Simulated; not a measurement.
**Run report: CH₄BS, single-point calculation**

System: CH₄BS, multiplicity 2.
Method: UHF-CCSD(T), frozen core/def2-TZVPP.

The geometry comes from this level: PBE0-D4/def2-TZVP.

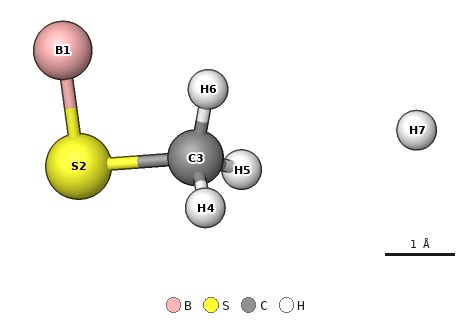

**Figure 1.** The structure (ball-and-stick view, seen at a tilt; atoms are numbered from 1 in the order of the input). Bond lengths as drawn: B–S 1.79 Å, C–H 1.09 to 1.10 Å and C–S 1.83 Å.

### Input
```yaml
crystal:
  periodic: [false, false, false]
  atoms:
    - {symbol: B, position_ang: [-1.785939, 0.398716, -0.327418]}
    - {symbol: S, position_ang: [-0.806723, -1.090990, -0.515143]}
    - {symbol: C, position_ang: [0.624097, -0.143211, 0.110273]}
    - {symbol: H, position_ang: [0.980436, -0.616536, 1.022074]}
    - {symbol: H, position_ang: [1.394088, -0.132729, -0.657439]}
    - {symbol: H, position_ang: [0.324968, 0.889327, 0.334049]}
    - {symbol: H, position_ang: [3.259428, 1.794638, 1.269670]}
basis:
  gaussian: {orbitals: def2-TZVPP}
magnetization: {spin_polarized: true, initial_magnetization: 1}
correlation: {method: ccsd_t}
scf: {omitted_lower_state_checks: [cluster_reference]}
```

Hardware: 2 threads of Arm Neoverse V2, 23 GiB of memory available, shared host.

Run as:
```bash
dft run in.yaml --threads 2 --pin off --events-out ev --progress --plain --max-ram 4352MiB
```

### What the program printed
```
Functional definition: HF
  name "HF"
  cite "Fock, Z. Phys. 61, 126 (1930) doi:10.1007/BF01340294"
  parent pbe
  exchange = exact_x
  correlation = 0
these checks for a lower state are left out or cut short: cluster_reference
922 factors; integrals over basis functions are off by at most 1.1e-3 eV
mean field evaluation 1: about -12577.4286 eV, gradient 1.4e1 eV
mean field evaluation 2: about -12577.4337 eV, gradient 1.4e1 eV
mean field evaluation 4: about -12579.0781 eV, gradient 2.4e0 eV
mean field evaluation 8: about -12579.1355 eV, gradient 7.7e-2 eV
mean field evaluation 16: about -12579.1357 eV, gradient 2.8e-3 eV
mean field evaluation 32: about -12579.1231 eV, gradient 1.3e0 eV
mean field -12579.19318102 eV, -462.2768229193 hartree, gradient 2.9e-6 eV, S^2 1.041536; 4 other end points of the search recorded, 0 dependent functions left out
7 core orbitals not correlated: weight in the atoms' cores, before any rotation towards them, 1.000 or more for the frozen orbitals, at most 0.000 for the correlated occupied ones
reference -12579.19318102 eV, -462.2768229193 hartree; 9, 8 occupied and 144, 145 virtual orbitals, 922 factors
second order -11.38348969 eV of doubles, -0.00000000 eV of singles
cycle   1  -12.00332095 eV  change   -6.2e-1 eV  update   9.6e-2
cycle   2  -12.40402233 eV  change   -4.0e-1 eV  update   4.6e-2
cycle   3  -12.53662325 eV  change   -1.3e-1 eV  update   3.5e-2
cycle   4  -12.57811646 eV  change   -4.1e-2 eV  update   2.6e-2
cycle   5  -12.63940231 eV  change   -6.1e-2 eV  update   1.8e-2
cycle   6  -12.67558378 eV  change   -3.6e-2 eV  update   1.0e-2
cycle   7  -12.68317318 eV  change   -7.6e-3 eV  update   3.7e-3
cycle   8  -12.68511085 eV  change   -1.9e-3 eV  update   1.4e-3
cycle   9  -12.68460751 eV  change    5.0e-4 eV  update   5.9e-4
cycle  10  -12.68430600 eV  change    3.0e-4 eV  update   2.2e-4
cycle  11  -12.68437669 eV  change   -7.1e-5 eV  update   8.9e-5
cycle  12  -12.68437765 eV  change   -9.6e-7 eV  update   4.0e-5
cycle  13  -12.68439013 eV  change   -1.2e-5 eV  update   1.7e-5
```

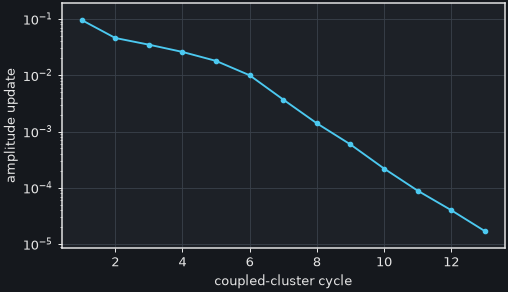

**Figure 2.** Convergence of the coupled-cluster equations: amplitude update against the coupled-cluster cycle. The residual falls at every step.

```
perturbative correction -0.62399736 eV, -0.0229314801 hartree
Total energy: -12592.50156852 eV, -462.7658971389 hartree
Checks for a lower state left out: cluster_reference
```

### Key numbers

- outcome: converged
- total energy: −12592.5016 eV
- mean-field energy: −12579.1932 eV
- CCSD correlation: −12.6844 eV
- (T) correction: −0.6240 eV
- T1 diagnostic: 0.057
- ⟨S²⟩: 1.042
- SCF solution under orbital rotations: stable
- wall time: 74 s (CPU time 2.4 min)
- peak memory: 2.7 GiB

### Remarks

⟨S²⟩ is 1.04 against 0.75 for a pure state: the solution is spin-contaminated.
